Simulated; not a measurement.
**Br_F (+1) in a 64-atom cell of YF3 (Pnma)**

Wanted: the geometry of Br_F at charge +1 in YF3 (Pnma), and the states that it brings. We take a cell of 64 host atoms with 1 F taken out and 1 Br put in.

Calculated with an electronic-structure code; plane-wave PAW DFT, LDA and PBEsol; relaxation and single points of a defect supercell at fixed charge in a uniform background.

## Step 1: Set-up

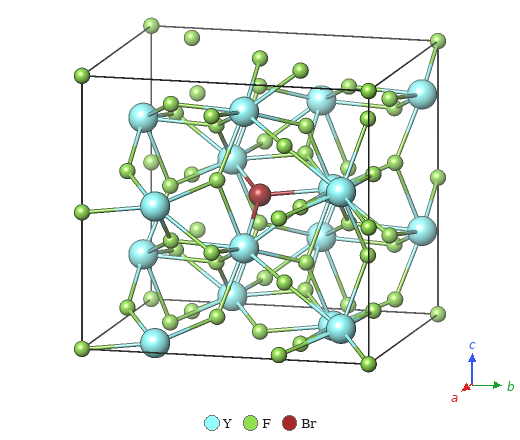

The cell as given, slightly off an axis (yttrium teal, fluorine green, bromine red). Bonds to atoms that aren't drawn are left out. Some periodic images of atoms are drawn too.

The cell holds 64 atoms: 16 Y, 47 F and 1 Br. Cell: a = 9.232 Å, b = 9.232 Å, c = 8.528 Å, α = 90.0°, β = 90.0°, γ = 86.1°. It derives from YF3 (space group Pnma). Nearest the centre at fractional (0.615, 0.449, 0.692): Br58 at 0.00 Å, Y40 at 2.26 Å, Y37 at 2.26 Å, Y36 at 2.26 Å, F47 at 2.46 Å, F42 at 2.52 Å, F28 at 2.53 Å, F60 at 2.53 Å. The cell carries charge +1.

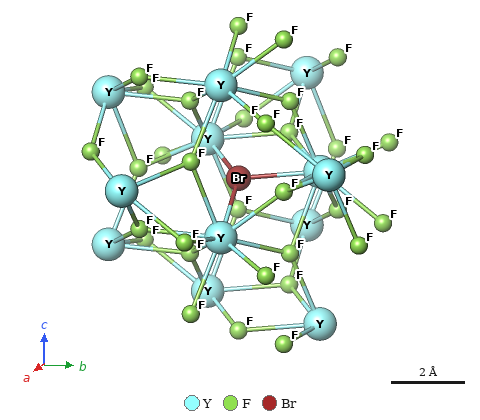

The atoms within 5 Å of the centre.

Structure file:

```xyz
64
Lattice="6.3014 6.7471 0.0000 -6.3014 6.7471 0.0000 0.0000 0.0000 8.5279" Properties=species:S:1:pos:R:3 pbc="T T T"
Y    -2.3294    5.0603    3.9861
Y     3.9720    5.0603    3.9861
Y    -0.8213    1.6868    1.8542
Y    -0.8213    8.4339    1.8542
Y     0.8213    5.0603    2.4098
Y     0.8213   11.8074    2.4098
Y    -3.9720    8.4339    0.2778
Y     2.3294    8.4339    0.2778
F     1.0467    2.9475    1.6414
F     1.0467    9.6946    1.6414
F     2.1040    3.7996    3.7734
F     2.1040   10.5467    3.7734
F    -2.1040    7.1732    0.4906
F     4.1974    7.1732    0.4906
F    -1.0467    6.3210    2.6225
F     5.2548    6.3210    2.6225
F    -3.0194    8.4339    2.4854
F     3.2820    8.4339    2.4854
F    -0.1313    5.0603    0.3534
F    -0.1313   11.8074    0.3534
F     0.1313    1.6868    3.9105
F     0.1313    8.4339    3.9105
F    -3.2820    5.0603    1.7786
F     3.0194    5.0603    1.7786
F    -5.2548    7.1732    1.6414
F     1.0467    7.1732    1.6414
F    -4.1974    6.3210    3.7734
F     2.1040    6.3210    3.7734
F    -2.1040    2.9475    0.4906
F    -2.1040    9.6946    0.4906
F    -1.0467    3.7996    2.6225
F    -1.0467   10.5467    2.6225
Y    -2.3294    5.0603    8.2501
Y     3.9720    5.0603    8.2501
Y    -0.8213    1.6868    6.1181
Y    -0.8213    8.4339    6.1181
Y     0.8213    5.0603    6.6737
Y     0.8213   11.8074    6.6737
Y    -3.9720    8.4339    4.5417
Y     2.3294    8.4339    4.5417
F     1.0467    2.9475    5.9053
F     1.0467    9.6946    5.9053
F     2.1040    3.7996    8.0373
F     2.1040   10.5467    8.0373
F    -2.1040    7.1732    4.7545
F     4.1974    7.1732    4.7545
F    -1.0467    6.3210    6.8865
F     5.2548    6.3210    6.8865
F    -3.0194    8.4339    6.7493
F     3.2820    8.4339    6.7493
F    -0.1313    5.0603    4.6173
F    -0.1313   11.8074    4.6173
F     0.1313    1.6868    8.1745
F     0.1313    8.4339    8.1745
F    -3.2820    5.0603    6.0425
F     3.0194    5.0603    6.0425
F    -5.2548    7.1732    5.9053
Br    1.0467    7.1732    5.9053
F    -4.1974    6.3210    8.0373
F     2.1040    6.3210    8.0373
F    -2.1040    2.9475    4.7545
F    -2.1040    9.6946    4.7545
F    -1.0467    3.7996    6.8865
F    -1.0467   10.5467    6.8865
```

The host's dielectric constants go in as inputs: (2.84, 2.78, 2.71) for the electrons alone, (9.26, 9.05, 12.51) with the ions, computed on the host (DFPT, LDA).

The cell's shortest repeat is 8.5 Å.

Spin is on, and the cell's moment is fixed at 1 μB.

## Step 2: Relaxing the atoms, LDA

Each atom starts 0.05 Å or so off its site in a random direction. Forces are taken at one point at (¼, ¼, ¼). The cell holds 1 electron fewer than the neutral one, with a uniform background that keeps it neutral on the whole. The electron count is odd, so at least one spin is unpaired; this run locks the moment at 1 μB.

The input, qp1_M1.relax/input.yaml:

```yaml
crystal:
  lattice:
    - [6.30141273, 6.74710329, 0.0]
    - [-6.30141273, 6.74710329, 0.0]
    - [0.0, 0.0, 4.26393379]
  atoms:
    - { symbol: "Y", position: [0.19016964, 0.55983036, 0.93484724] }
    - { symbol: "Y", position: [0.69016964, 0.05983036, 0.93484724] }
    - { symbol: "Y", position: [0.05983036, 0.19016964, 0.43484724] }
    - { symbol: "Y", position: [0.55983036, 0.69016964, 0.43484724] }
    - { symbol: "Y", position: [0.44016964, 0.30983036, 0.56515276] }
    - { symbol: "Y", position: [0.94016964, 0.80983036, 0.56515276] }
    - { symbol: "Y", position: [0.30983036, 0.94016964, 0.06515276] }
    - { symbol: "Y", position: [0.80983036, 0.44016964, 0.06515276] }
    - { symbol: F, position: [0.30147525, 0.1353757, 0.38494932] }
    - { symbol: F, position: [0.80147525, 0.6353757, 0.38494932] }
    - { symbol: F, position: [0.44852475, 0.1146243, 0.88494932] }
    - { symbol: F, position: [0.94852475, 0.6146243, 0.88494932] }
    - { symbol: F, position: [0.3646243, 0.69852475, 0.11505068] }
    - { symbol: F, position: [0.8646243, 0.19852475, 0.11505068] }
    - { symbol: F, position: [0.3853757, 0.55147525, 0.61505068] }
    - { symbol: F, position: [0.8853757, 0.05147525, 0.61505068] }
    - { symbol: F, position: [0.38542102, 0.86457898, 0.58287999] }
    - { symbol: F, position: [0.88542102, 0.36457898, 0.58287999] }
    - { symbol: F, position: [0.36457898, 0.38542102, 0.08287998] }
    - { symbol: F, position: [0.86457898, 0.88542102, 0.08287998] }
    - { symbol: F, position: [0.13542102, 0.11457898, 0.91712002] }
    - { symbol: F, position: [0.63542102, 0.61457898, 0.91712002] }
    - { symbol: F, position: [0.11457898, 0.63542102, 0.41712002] }
    - { symbol: F, position: [0.61457898, 0.13542102, 0.41712002] }
    - { symbol: F, position: [0.1146243, 0.94852475, 0.38494932] }
    - { symbol: F, position: [0.6146243, 0.44852475, 0.38494932] }
    - { symbol: F, position: [0.1353757, 0.80147525, 0.88494932] }
    - { symbol: F, position: [0.6353757, 0.30147525, 0.88494932] }
    - { symbol: F, position: [0.05147525, 0.3853757, 0.11505068] }
    - { symbol: F, position: [0.55147525, 0.8853757, 0.11505068] }
    - { symbol: F, position: [0.19852475, 0.3646243, 0.61505068] }
    - { symbol: F, position: [0.69852475, 0.8646243, 0.61505068] }
  supercell: [1, 1, 2]
  defects: [{ substitution: { at: 57, symbol: Br } }]
total_charge: 1
basis:
  ecutwfc: 420
  xc_grid: 2
hamiltonian:
  xc: lda
kpoints:
  mp_grid: { grid: [1, 1, 1], shift: [0.25, 0.25, 0.25] }
magnetization:
  spin_polarized: true
  initial_magnetization: 1
  spin_locking: { lock_magnetization: hard }
scf:
  occupations: { method: fixed }
  max_iter: 60
output:
  forces: true
  charged_corrections: { epsilon: [2.84, 2.78, 2.71], static_epsilon: [9.26, 9.05, 12.51] }
relax:
  f_tol: 0.02
  max_steps: 80
  random_displacement: { amplitude: 0.05, seed: 2167 }
checkpoint:
  write: "../qp1_M1.relax.run"
  compress: false
  write_wavefunctions: true
  write_every: 100000
```

Started as:

```
> dft run input.yaml --threads 4 --pin off --max-ram 6594MiB --backend cpu --events-out ev --progress --plain --runs-dir out
```

Numbers of over 12 decimals in the logs are rounded to 6 here.

Output:

```text
[... repeated set-up lines and file paths are left out, and long positions are rounded to six places ...]
Engine: dft, aarch64-unknown-linux-gnu
Pseudopotentials: kind: paw
Pseudopotential: Y, paw, valence charge 11, recommended cutoff 420 eV (normal), Y.paw
Pseudopotential: F, paw, valence charge 7, recommended cutoff 420 eV (normal), F.paw
Pseudopotential: Br, paw, valence charge 7, recommended cutoff 420 eV (normal), Br.paw
Functional definition: SPW92
  exchange = slater_x
  correlation = pw_c
Crystal: 64 atoms, lattice volume = 725.146 Å³
Basis set: ecut = 420 eV, 14155 PW (Γ), exchange–correlation on 128×128×120 points (8 copies of the dense FFT grid, shifted against one another)
Bands: 320, of which v1, the nominal top of the filled ones, is band 256 counted from 1 (255 counted from 0)
Symmetry: 1 space group operations
k-points: 1
Non-local potential: Y, projectors of the file, l = 0: 3, l = 1: 2, l = 2: 2, l = 3: 1
Non-local potential: F, projectors of the file, l = 0: 2, l = 1: 2, l = 2: 1
Non-local potential: Br, projectors of the file, l = 0: 2, l = 1: 2, l = 2: 2
PAW form: soft (Blöchl's): semilocal exchange-correlation on the pseudo side does not see the compensation charge
PAW frozen core: Y, regenerated for the run's functional, and the local potential with it (the file was generated under x = pbe(κ = 0.804, μ = 0.219515), c = pbe(β = 0.066725))
PAW frozen core: F, regenerated for the run's functional, and the local potential with it (the file was generated under x = pbe(κ = 0.804, μ = 0.219515), c = pbe(β = 0.066725))
PAW frozen core: Br, regenerated for the run's functional, and the local potential with it (the file was generated under x = pbe(κ = 0.804, μ = 0.219515), c = pbe(β = 0.066725))
PAW one-centre angular grid: Y, 590 points (default); XC on 64 Gauss nodes
PAW one-centre angular grid: F, 110 points (default); XC on 64 Gauss nodes
PAW one-centre angular grid: Br, 110 points (default); XC on 64 Gauss nodes
Initial density: superposition of atomic densities (chi_scale 0.1, normalization cell, long waves kept (reshape's long-wave potential 0.24 eV rms))
Starting moments: Σ|m| = 1 μB on 64 of 64 sites
Initial wavefunctions: pseudopotential atomic-orbital guess
Functional: x = slater, c = lda
SCF iter   1: F=—  HF=-100093.985053 eV  |F-HF|=—  |Δ(HF+E_count)|=         —  Δρ=5.70e-2 (↑5.42e-2 ↓5.70e-2)  dr2=9.10e1  dr2_m=2.87e-1  M=1.000 μB ∫|m|=1.069 μB  β_m=0.30  ethr=3.10e-3  ⟨swp⟩=5.0  Hψ=1948  notcnv=0  defer=122
preconditioner: auto → Resta (q_TF=auto, 2.574 Å⁻¹)  ε∞=4.4  [insulator: Δε(μ)=0.113 eV  Ē_g=16.279 eV  n_scr=202 (ndim 8)  ℏωp=30.2 eV  f_vac=0.000  ε∞_Penn≈4.4]
spin=Collinear: Resta preconditioning applied to the charge; magnetization (m = ρ↑ − ρ↓) channel mixes plain (no charge-response kernel on spin).
SCF iter   2: F=—  HF=-100074.434961 eV  |F-HF|=—  |Δ(HF+E_count)|=    1.96e1  Δρ=2.56e-2 (↑2.32e-2 ↓2.56e-2)  dr2=2.31e1  dr2_m=1.64e-1  M=1.000 μB ∫|m|=1.092 μB  β_m=0.40  ethr=3.10e-3  ⟨swp⟩=3.0  Hψ=1052  notcnv=0  defer=124
SCF iter   3: F=—  HF=-100068.001188 eV  |F-HF|=—  |Δ(HF+E_count)|=    6.43e0  Δρ=2.26e-2 (↑1.10e-2 ↓2.26e-2)  dr2=1.03e1  dr2_m=4.90e-1  M=1.000 μB ∫|m|=1.111 μB  β_m=0.43  ethr=3.10e-3  ⟨swp⟩=3.0  Hψ=1210  notcnv=0  defer=123
SCF iter   4: F=—  HF=-100066.500544 eV  |F-HF|=—  |Δ(HF+E_count)|=    1.50e0  Δρ=1.20e-2 (↑6.33e-3 ↓1.20e-2)  dr2=2.75e0  dr2_m=1.34e-1  M=1.000 μB ∫|m|=1.105 μB  β_m=0.45  ethr=2.01e-3  ⟨swp⟩=2.0  Hψ=791  notcnv=0  defer=125
SCF iter   5: F=—  HF=-100065.797861 eV  |F-HF|=—  |Δ(HF+E_count)|=   7.03e-1  Δρ=7.84e-3 (↑2.85e-3 ↓7.84e-3)  dr2=7.66e-1  dr2_m=8.51e-2  M=1.000 μB ∫|m|=1.104 μB  β_m=0.64  ethr=5.38e-4  ⟨swp⟩=3.0  Hψ=1207  notcnv=0  defer=125
SCF iter   6: F=—  HF=-100065.677515 eV  |F-HF|=—  |Δ(HF+E_count)|=   1.20e-1  Δρ=4.61e-3 (↑1.41e-3 ↓4.61e-3)  dr2=2.79e-1  dr2_m=2.98e-2  M=1.000 μB ∫|m|=1.091 μB  β_m=0.65  ethr=1.50e-4  ⟨swp⟩=3.5  Hψ=816  notcnv=0  defer=125
SCF iter   7: F=—  HF=-100065.628066 eV  |F-HF|=—  |Δ(HF+E_count)|=   4.94e-2  Δρ=2.31e-3 (↑4.73e-4 ↓2.31e-3)  dr2=7.43e-2  dr2_m=8.06e-3  M=1.000 μB ∫|m|=1.083 μB  β_m=0.67  ethr=5.45e-5  ⟨swp⟩=2.5  Hψ=857  notcnv=0  defer=125
SCF iter   8: F=—  HF=-100065.616253 eV  |F-HF|=—  |Δ(HF+E_count)|=   1.18e-2  Δρ=1.29e-3 (↑3.33e-4 ↓1.29e-3)  dr2=2.47e-2  dr2_m=2.62e-3  M=1.000 μB ∫|m|=1.077 μB  β_m=0.61  ethr=1.45e-5  ⟨swp⟩=2.5  Hψ=727  notcnv=0  defer=125
SCF iter   9: F=—  HF=-100065.612558 eV  |F-HF|=—  |Δ(HF+E_count)|=   3.70e-3  Δρ=4.26e-4 (↑1.16e-4 ↓4.26e-4)  dr2=2.43e-3  dr2_m=2.89e-4  M=1.000 μB ∫|m|=1.074 μB  β_m=0.70  ethr=4.83e-6  ⟨swp⟩=2.0  Hψ=542  notcnv=0  defer=125
SCF iter  10: F=—  HF=-100065.613612 eV  |F-HF|=—  |Δ(HF+E_count)|=   1.05e-3  Δρ=6.26e-4 (↑1.09e-4 ↓6.26e-4)  dr2=4.37e-3  dr2_m=6.39e-4  M=1.000 μB ∫|m|=1.075 μB  β_m=0.70  ethr=4.76e-7  ⟨swp⟩=2.0  Hψ=968  notcnv=0  defer=125
SCF iter  11: F=—  HF=-100065.613882 eV  |F-HF|=—  |Δ(HF+E_count)|=   2.70e-4  Δρ=6.34e-4 (↑7.85e-5 ↓6.34e-4)  dr2=5.26e-3  dr2_m=6.54e-4  M=1.000 μB ∫|m|=1.076 μB  β_m=0.54  ethr=4.76e-7  ⟨swp⟩=2.0  Hψ=922  notcnv=0  defer=125
[...]
relax step   3: F+E_penalty+E_count = -100071.02226999 eV  Δ(F+E_penalty+E_count) = -1.384e0 eV  max|allowed force component| = 5.590e-1 eV/Å  Δτ_max = 0.2000 Å  (7 SCF iters, dr2 threshold 1.00e-4 eV, accepted)
relax step   4: F+E_penalty+E_count = -100071.09830216 eV  Δ(F+E_penalty+E_count) = -7.603e-2 eV  max|allowed force component| = 1.817e-1 eV/Å  Δτ_max = 0.1210 Å  (8 SCF iters, dr2 threshold 1.95e-5 eV, accepted)
relax step   5: F+E_penalty+E_count = -100071.11735404 eV  Δ(F+E_penalty+E_count) = -1.905e-2 eV  max|allowed force component| = 7.874e-2 eV/Å  Δτ_max = 0.0970 Å  (8 SCF iters, dr2 threshold 2.06e-6 eV, accepted)
relax step   6: F+E_penalty+E_count = -100071.12284459 eV  Δ(F+E_penalty+E_count) = -5.491e-3 eV  max|allowed force component| = 4.569e-2 eV/Å  Δτ_max = 0.0421 Å  (8 SCF iters, dr2 threshold 6.55e-7 eV, accepted)
[...]
relax step   7: F+E_penalty+E_count = -100071.12451254 eV  Δ(F+E_penalty+E_count) = -1.668e-3 eV  max|allowed force component| = 9.221e-3 eV/Å  Δτ_max = 0.0252 Å  (8 SCF iters, accepted)
NSCF: frozen V_eff on 1 k-points
the band table was solved once a step of the walk had ended and its energy, with any forces and stress, was formed, with the checks that follow a solve (2711 applications of the Hamiltonian). They found nothing against the state; [...]
SCF converged after 8 iterations
Stability checked in part: among states of this total moment the steps that led to this state did not find it unstable. No probe was made; neither looks for a lower state of another moment (fixed_total_moment; see scf.lower_state_search)
Magnetization: 1.0000 μB (256.0000 up, 255.0000 down)
Absolute magnetization: 1.0619 μB (∫|ρ↑−ρ↓|, with the PAW one-centre terms)
Spin contamination: 0.0009 ħ² per cell (⟨S²⟩ above its minimum at these occupations)
Per-site moments (μB) at R_I (Å): [(0.000125249, 0.913121), (-7.575282362602551e-5, 0.931117), (1.1281184617620124e-5, 0.918847), [... 61 left out ...]
Free energy (F): -100071.124513 eV
Harris-Foulkes:  -100071.124513 eV  (|F-HF|=1.06e-8)
Internal energy: -100071.124513 eV  (E = F + TS)
E sigma→0 (E₀):  -100071.124513 eV
Fermi energy:    7.240431 (↑ 7.240431, ↓ 7.165875) eV
--- Per-component energies (eV) ---
  E_band       = -2244.322664
  E_kinetic    = 14724.464410
  E_local      = -31562.629262  (includes V_loc(G=0)·N_el)
  E_nonlocal   = 4489.254288
  E_hartree    = 11127.593809
  E_xc         = -6711.042996
  E_vxc        = -8074.971017  (∫ρ·V_xc dr)
  E_paw        = -54570.971556  (= ΣΔE_a)
  E_vpaw       = -4075.724167  (= ΣTr[D̂ρ^β])
  E_aug_tail   = 0.095313  (compensation charges beyond the density's cutoff)
  E_ewald      = -37578.691232
  E_core_change = 10.802715  (= ΣΔE_core)
  E_smearing   = -0.000000  (= −TS)
  E_closure    = -0.000000  (closes the sum)
  E_deformation_potential = 17.937041  (in the stress; not in F)
  Σ components = -100071.124513   (vs F -100071.124513, Δ=0.00e0)
--- Forces (eV/Å), atoms counted from 1 ---
  atom   1  Y      0.00503824    -0.00226677     0.00346073
  atom   2  Y      0.00342858    -0.00498939     0.00222540
  [... 19 atoms left out ...]
  atom  22  F     -0.00310056     0.00052347    -0.00237615
  [... 5 atoms left out ...]
  atom  28  F     -0.00187759     0.00032720     0.00066529
  [... 7 atoms left out ...]
  atom  36  Y      0.00053332     0.00314206    -0.00171138
  atom  37  Y      0.00523411    -0.00257150    -0.00922118
  [... 2 atoms left out ...]
  atom  40  Y     -0.00180104     0.00138192     0.00293197
  [... 1 atom left out ...]
  atom  42  F     -0.00118972     0.00326221     0.00148473
  [... 4 atoms left out ...]
  atom  47  F     -0.00188461     0.00419774    -0.00374902
  [... 2 atoms left out ...]
  atom  50  F      0.00531436     0.00186020     0.00669519
  [... 7 atoms left out ...]
  atom  58  Br    -0.00449044    -0.00257486    -0.00627012
  [... 1 atom left out ...]
  atom  60  F      0.00528851    -0.00319422     0.00853589
  [... 4 atoms left out ...]
  max |Σ_I F_I| component: 1.89e-5 eV/Å
--- Charged-cell corrections in eV (Makov–Payne, q = +1.000 e, ε = [9.260, 9.050, 12.510]) ---
  F (periodic)     = -100071.124513  (uncorrected; the corrections below are reported, never added to it)
  E_corr1          = +0.219743  (monopole, q²α_M/2ε̄L, of the cell on which ε is isotropic)
  F Makov-Payne    = -100070.904769  (F + E_corr1; no measured alignment; for a localised charge, not one spread in a band: unchecked)
  no potential alignment in this run, which stands beside a crystal: run the host's input off dft write-host-input, and read the two finished runs by dft place-levels (neither reads a slab, a wire or a sheet, whose cell leaves a vacuum)
--- Band table (eV) ---
  k-point 0 ↑: bands = ["-32.2837", "-32.1811", "-32.0808", "-32.0772", [... 312 left out ...] "16.4290", "16.4651", "16.5005", "16.5157"]
  k-point 0 ↓: bands = ["-32.2828", "-32.1818", "-32.0818", "-32.0778", [... 312 left out ...] "16.4323", "16.4680", "16.5069", "16.5196"]
--- Relaxed structure (7 steps of the walk, 7 accepted, 0 SCFs on fresh bases) ---
  F+E_penalty+E_count = -100071.12451254 eV   max|allowed force component| = 9.221e-3 eV/Å
  atoms:
    - { symbol: Y, position: [0.199992, 0.562868, 0.470712] }
    - { symbol: Y, position: [0.690628, 0.061799, 0.468873] }
    [... 19 atoms left out ...]
    - { symbol: F, position: [0.629463, 0.614926, 0.461746] }
    [... 5 atoms left out ...]
    - { symbol: F, position: [0.639066, 0.307762, 0.427668] }
    [... 7 atoms left out ...]
    - { symbol: Y, position: [0.557289, 0.703790, 0.725445] }
    - { symbol: Y, position: [0.405181, 0.292496, 0.806371] }
    [... 2 atoms left out ...]
    - { symbol: Y, position: [0.828042, 0.460285, 0.485713] }
    [... 1 atom left out ...]
    - { symbol: F, position: [0.802866, 0.639542, 0.681233] }
    [... 4 atoms left out ...]
    - { symbol: F, position: [0.383385, 0.545787, 0.812151] }
    [... 2 atoms left out ...]
    - { symbol: F, position: [0.892204, 0.363712, 0.803485] }
    [... 7 atoms left out ...]
    - { symbol: Br, position: [0.633953, 0.407805, 0.696654] }
    [... 1 atom left out ...]
    - { symbol: F, position: [0.626373, 0.300438, 0.952819] }
    [... 4 atoms left out ...]
```

Run time: 3.1 min. Hardware: 4 threads of Arm Neoverse V1, shared host; peak memory 2.6 GiB; 12 min of CPU time.

Step by step:

| step | energy less that of the first step (eV) | largest force component (eV/Å) |
| --- | --- | --- |
| 1 | 0.0000 | 8.4035 |
| 2 | -4.0247 | 2.7214 |
| 3 | -5.4089 | 0.5590 |
| 4 | -5.4849 | 0.1817 |
| 5 | -5.5040 | 0.0787 |
| 6 | -5.5095 | 0.0457 |
| 7 | -5.5112 | 0.0092 |

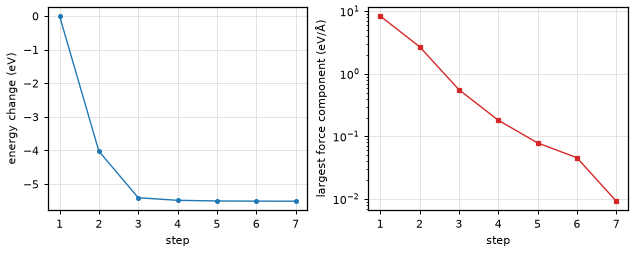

Energy and largest force along the relaxation.

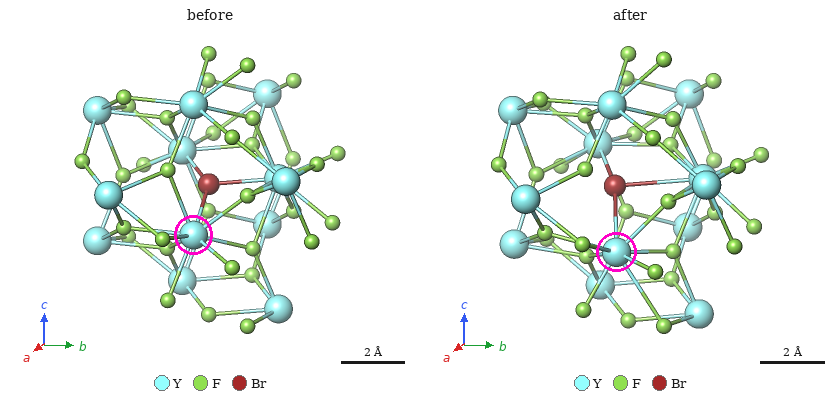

Before and after: the atoms that start within 5 Å of the centre. Y40, which moves most, is ringed if it is among them.

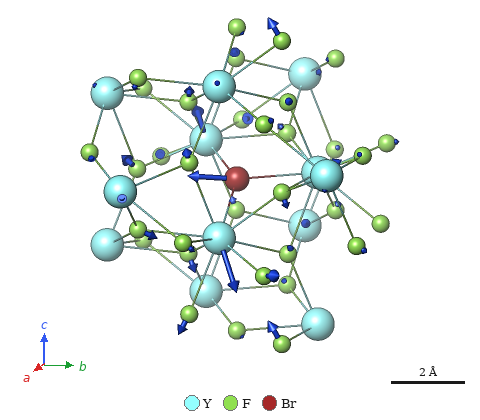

Displacements in the relaxation from the typed sites near the centre, exaggerated; the longest in the cell stands for 0.48 Å.

The atoms that moved most (Å, from the sites as typed, ahead of the random displacement):

| atom | dx | dy | dz | length |
| --- | --- | --- | --- | --- |
| Y40 | -0.011 | 0.258 | -0.399 | 0.475 |
| Y37 | -0.111 | -0.354 | 0.204 | 0.423 |
| Br58 | 0.379 | -0.145 | 0.036 | 0.407 |
| F12 | -0.009 | 0.224 | 0.035 | 0.227 |
| F10 | 0.096 | -0.044 | 0.184 | 0.212 |
| F56 | 0.033 | -0.181 | 0.079 | 0.200 |
| F63 | -0.136 | -0.103 | -0.015 | 0.171 |
| F18 | 0.077 | -0.022 | -0.144 | 0.165 |

The largest force component ends at 0.0092 eV/Å, within the tolerance of 0.02 eV/Å. The energy fell by 5.51 eV, counted from the randomly displaced start.

Neighbours of Br58 at the end:

| atom | distance (Å) |
| --- | --- |
| F60 | 2.402 |
| F28 | 2.472 |
| F50 | 2.559 |
| Y37 | 2.603 |
| Y40 | 2.608 |
| F56 | 2.701 |
| F42 | 2.735 |
| F47 | 2.746 |
| F22 | 2.768 |
| Y36 | 2.786 |
| F51 | 2.787 |

(Part 1 of 2 ends here.)

[Logs are printed without paths, hosts, clocks, repeated set-up lines and the standing remarks that a program may print on its own settings, such as how far it seeks lower states.]

[Hosts, paths, dates, database ids (printed as entryN), source tags and the programs' standing remarks are cut or masked in the printed files.]

[A defect's name tells the site on which it was built; relaxed atoms can leave that site.]

[For some hosts the program warned that the k-mesh of the response run may be too coarse for force constants and the static dielectric constant; such warnings are not shown here.]
